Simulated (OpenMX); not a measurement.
System: Nb.

```xyz
1
Lattice="1.6119 -1.6698 1.6281 -1.6548 1.6619 1.6631 -1.6599 -1.7099 -1.6202" Properties=species:S:1:pos:R:3 pbc="T T T"
Nb   -0.8514   -0.8589    0.8355
```

Space group P-1; changed on purpose from its base cell (cell strained at random at fixed volume).

Method: Kohn-Sham DFT of a periodic cell, PBE, OpenMX 2013 PBE set in OpenMX 3.8.5.

What will maps of the valence pseudo-density show?

Nb–Nb (2.88 Å): ρ at the midpoint is about 0.28 e/Å³.
Nb–Nb (2.94 Å): ρ at the midpoint is about 0.26 e/Å³.

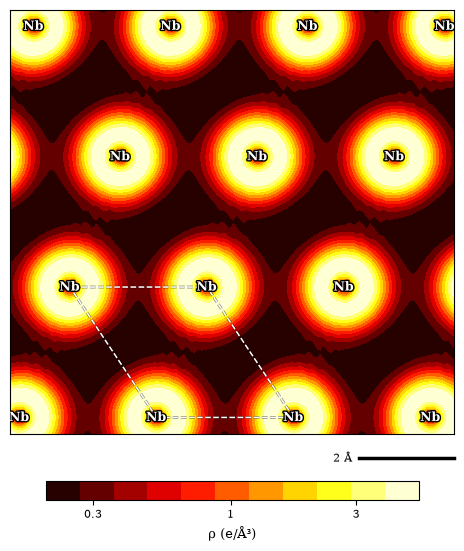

Computed valence pseudo-density on the (11̄0) plane of the conventional cell. 

Core electrons are replaced by pseudopotentials, and the valence fields are smoothed inside the atomic spheres.

Run time: the PBE single point behind this took 45 s on one thread of Arm Neoverse N1. Command: `openmx Nb.dat -nt 1 > Nb.std`. The host was shared, so the time is rough.
